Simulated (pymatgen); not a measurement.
# Which structure gives this powder pattern?

Caesium, with a density of 1.98 g/cm³, gives this powder pattern with Cu Kα radiation (1.5418 Å). What is its structure?

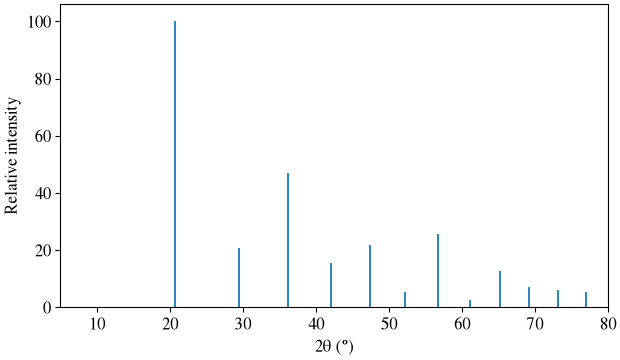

## Solution

1. With Cu Kα radiation (1.5418 Å) the first seven lines stand at 2θ = 20.70°, 29.45°, 36.27°, 42.13°, 47.38°, 52.23° and 56.78°. Their sin² θ stand to each other as 2, 4, 6, 8, 10, 12 and 14, sums of three squares. Only even sums occur, and they can't be halved, since 7 isn't a sum of three squares, so the lattice is body-centred cubic, with a = 6.067 Å.
2. An atom weighs 132.9 g/mol. With the density of 1.98 g/cm³ the cell holds ρa³N_A/M = 2.00 of them, so two.
3. Two atoms a cell is one on each lattice point, so nothing is left to place.

Caesium is body-centred cubic, space group Im3̄m, a = 6.067 Å. Each atom has eight neighbours at √3a/2 = 5.25 Å. (The pattern is a simulation.)

Cost of the run (pymatgen, X-ray powder pattern, Cs): 2.9 s of wall time on 1 thread of Arm Neoverse N1, shared host.
